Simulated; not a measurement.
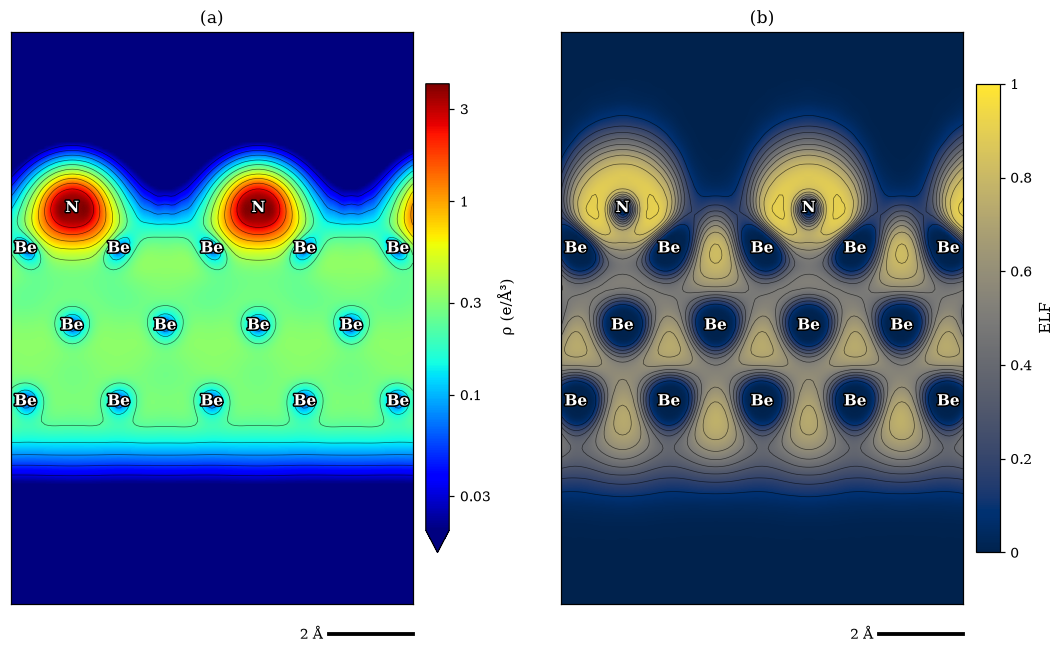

Be24N (slab). (a) valence electron density; (b) electron localisation function on the (010) plane of the calculation cell, a cut from vacuum to vacuum.

A point of a scan over the structure, not its minimum; not relaxed (largest force 1.5 eV/Å); computed without spin polarisation.

Theory: DFT LDA, scalar-relativistic, plane waves, PAW.

Core electrons are frozen (PAW), and the valence fields are smoothed inside the atomic spheres.

```yaml
crystal:
  lattice:
    - [4.45243, 0.00000, 0.00000]
    - [0.00000, 7.03315, 0.00000]
    - [0.00000, 0.00000, 19.79987]
  atoms:
    - { symbol: Be, position: [0.00000, 0.37500, 0.20202] }
    - { symbol: Be, position: [0.00000, 0.87500, 0.20202] }
    - { symbol: Be, position: [0.50000, 0.37500, 0.20202] }
    - { symbol: Be, position: [0.50000, 0.87500, 0.20202] }
    - { symbol: Be, position: [0.25000, 0.12500, 0.23448] }
    - { symbol: Be, position: [0.25000, 0.62500, 0.23448] }
    - { symbol: Be, position: [0.75000, 0.12500, 0.23448] }
    - { symbol: Be, position: [0.75000, 0.62500, 0.23448] }
    - { symbol: Be, position: [0.25000, 0.37500, 0.29939] }
    - { symbol: Be, position: [0.25000, 0.87500, 0.29939] }
    - { symbol: Be, position: [0.75000, 0.37500, 0.29939] }
    - { symbol: Be, position: [0.75000, 0.87500, 0.29939] }
    - { symbol: Be, position: [0.00000, 0.12500, 0.32615] }
    - { symbol: Be, position: [0.00000, 0.62500, 0.32615] }
    - { symbol: Be, position: [0.50000, 0.12500, 0.32615] }
    - { symbol: Be, position: [0.50000, 0.62500, 0.32615] }
    - { symbol: Be, position: [0.00000, 0.37500, 0.39697] }
    - { symbol: Be, position: [0.00000, 0.87500, 0.39697] }
    - { symbol: Be, position: [0.50000, 0.37500, 0.39697] }
    - { symbol: Be, position: [0.50000, 0.87500, 0.39697] }
    - { symbol: Be, position: [0.25000, 0.12500, 0.41919] }
    - { symbol: Be, position: [0.25000, 0.62500, 0.41919] }
    - { symbol: Be, position: [0.75000, 0.12500, 0.41919] }
    - { symbol: Be, position: [0.75000, 0.62500, 0.41919] }
    - { symbol: N, position: [0.50000, 0.12500, 0.46801] }
```

Question: Describe what can be read from this map.

Answer: The plane passes through Be and N nuclei. Be–N (1.47 Å): ρ is about 1.4 e/Å³ halfway; the ELF peaks at about 0.85 in the valence shell of N, 0.7 Å from its nucleus, and is about 0.85 at the midpoint. The density dies away to nearly zero in the vacuum.

Question: Metal or insulator at this level of theory?

Answer: It is gapless in this calculation (a metal or semimetal).

Cost: the LDA relaxation behind this (25 atoms in its input) took 57 s of wall time on 4 threads of Arm Neoverse N1, with a peak memory of 1.1 GiB. The command was `dft run input.yaml --threads 4 --pin off --max-ram 12288MiB --backend cpu --events-out ev --progress --plain --runs-dir out`. The host was shared, so the time is rough. The program was a development build.
